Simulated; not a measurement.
# Charge states of Au_Sr in SrO

Au on a Sr site (Au_Sr) in SrO (Fm3̄m), in a supercell of 54 atoms. The total energies were computed with r²SCAN. Formation energies are given with chemical potentials of the pure elements. For Sr that is the Sr-rich limit. Other conditions shift all charge states alike, by an amount that depends on the compounds of Au too. Each straight piece belongs to one charge state, whose charge is the slope; dots mark the transition levels.

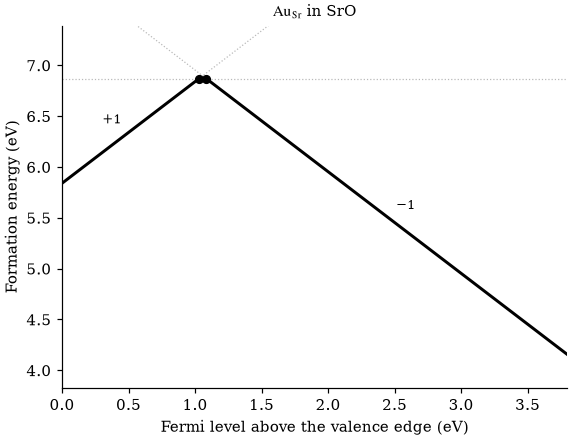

**Which charge state is the lowest with the Fermi level 1.5 eV above the valence edge, and what does the defect cost there?** −1, at 6.45 eV.

**Where is the level ε(0/−1)?** 1.09 eV above the valence edge, which is 2.71 eV below the conduction edge.

**Does it act as a donor or an acceptor when the Fermi level is in the middle of the gap?** As an acceptor: it is negatively charged.

Charge states from +1 to −1 were run. Charged states carry corrections for the periodic images and the potential's zero, of up to 0.17 eV. The gap is 3.80 eV in r²SCAN, as a rule still less than the measured one. Au is taken from the pure element. If one of its compounds is more stable under these conditions, the defect costs more, by the same amount in every charge state.

Wall times in the study that this comes from, which may hold more runs than are used here, all on 4 threads of Arm Neoverse V2, shared host:

| run | level | formula | atoms | charge | k-mesh | cutoff | runs | wall time |
| --- | --- | --- | --- | --- | --- | --- | --- | --- |
| relaxation of atoms | r2SCAN | Sr26AuO27 | 54 | -1 | 1×1×1 | 500 eV | 1 | 8.6 min |
| relaxation of atoms | r2SCAN, spin-polarised | Sr26AuO27 | 54 | 0 | 1×1×1 | 500 eV | 1 | 12 min |
| relaxation of atoms | r2SCAN | Sr26AuO27 | 54 | +1 | 1×1×1 | 500 eV | 1 | 5.2 min |
| relaxation of atoms | r2SCAN, spin-polarised | Sr26AuO27 | 54 | +1 | 1×1×1 | 500 eV | 1 | 5 min |
| SCF | r2SCAN | SrO | 2 in the unit cell | 0 | 1×1×1 | 500 eV | 1 | 20 s |
| SCF and bands | r2SCAN | SrO | 2 | 0 | 9×9×9 | 500 eV | 2 | 1.4 to 1.5 s each |
| SCF, from a saved state | r2SCAN | Sr26AuO27 | 54 | -1 | 2×2×2 | 500 eV | 1 | 2.4 min |
| SCF, from a saved state | r2SCAN, spin-polarised | Sr26AuO27 | 54 | 0 | 2×2×2 | 500 eV | 3 | 6 to 7.7 min each |
| SCF and fields at the nuclei, from a saved state | r2SCAN, spin-polarised | Sr26AuO27 | 54 | 0 | 2×2×2 | 500 eV | 1 | 4.5 min |
| SCF, from a saved state | r2SCAN | Sr26AuO27 | 54 | +1 | 2×2×2 | 500 eV | 1 | 2.3 min |
| SCF and fields at the nuclei, from a saved state | r2SCAN, spin-polarised | Sr26AuO27 | 54 | +1 | 2×2×2 | 500 eV | 1 | 4.9 min |
| SCF | r2SCAN | SrO | 54 | 0 | 2×2×2 | 500 eV | 1 | 37 s |
| place-levels (post-processing) | r2SCAN | Sr26AuO27 | 54 | 0 | – | – | 1 | 0.51 s |

Each time is that of one step. Some steps read the files of earlier runs, which need not all be listed here.
